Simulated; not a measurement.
# Valence band of PbI₂ at several photon energies

PbI₂, trigonal, space group P3̄m1 (No. 164), a = 4.555 Å and c = 6.977 Å. Calculated with the PBE functional (a plane-wave cutoff of 420 eV and 6 × 6 × 4 k-points); the density of states was taken on 12 × 12 × 6 k-points. Each shell's density of states is weighted with its atomic cross section and its angular factor (unpolarised light, analyser at 45°) and broadened (Gaussian of 0.35 eV, Lorentzian of 0.1 eV growing by 0.03 eV per eV of depth).

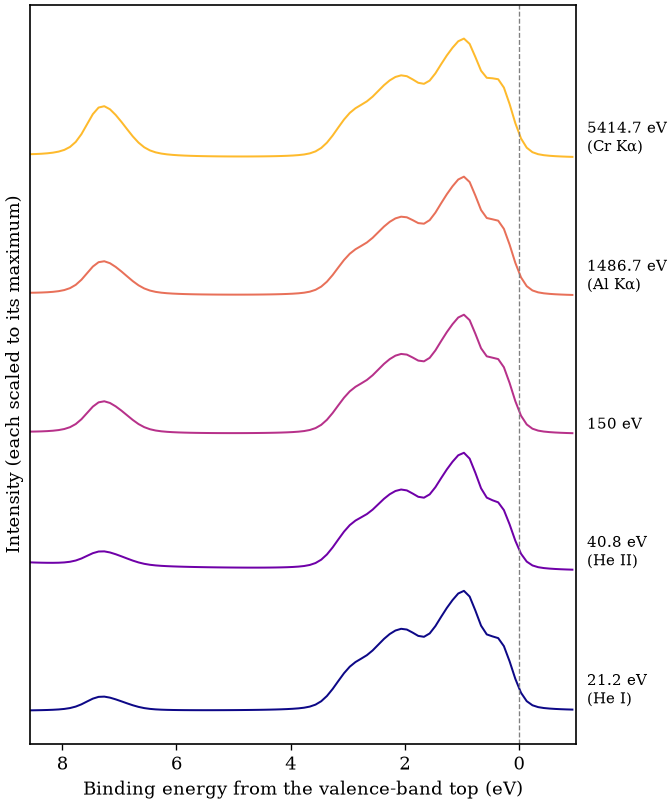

Shares of the plotted intensity:

| photon energy | I 5p (%) | Pb 5d (%) | Pb 6s (%) | Pb 6p (%) |
| --- | --- | --- | --- | --- |
| 21.2 eV (He I) | 92 | 0 | 3 | 6 |
| 40.8 eV (He II) | 73 | 17 | 3 | 8 |
| 150 eV | 82 | 2 | 8 | 4 |
| 1486.7 eV (Al Kα) | 81 | 3 | 9 | 4 |
| 5414.7 eV (Cr Kα) | 74 | 3 | 14 | 6 |

The strongest peak in the plot stays near 1.0 eV at every photon energy. Pb 6s gives 3 % of the plotted intensity at 21.2 eV and 14 % at 5414.7 eV. Other strong lines lie outside the plot: I 5s at 11.5 eV (with 150, 1486.7 and 5414.7 eV photons) and Pb 5d at 16.1 eV (with 40.8, 150, 1486.7 and 5414.7 eV photons). Measured levels of such inner shells lie deeper. Spin–orbit coupling, left out here, splits the Pb 5d line. With the lifetime broadening chosen here, their tails reach into the plot and count in the shares.

Measured spectra hold satellites and a background too, and their peaks are shifted by self-energy effects. Spin–orbit coupling is left out. It splits the 6p states of Pb by over 1 eV, so the real states there look different. The Pb 5d level splits in two as well.

The run (SCF, fields at the nuclei and DOS, PBE, PbI2, 3 atoms, k-mesh 6×6×4, cutoff 420 eV, dense mesh 12×12×6) took 6.5 s on 4 threads of Intel Xeon Platinum 8488C (Sapphire Rapids), shared host.
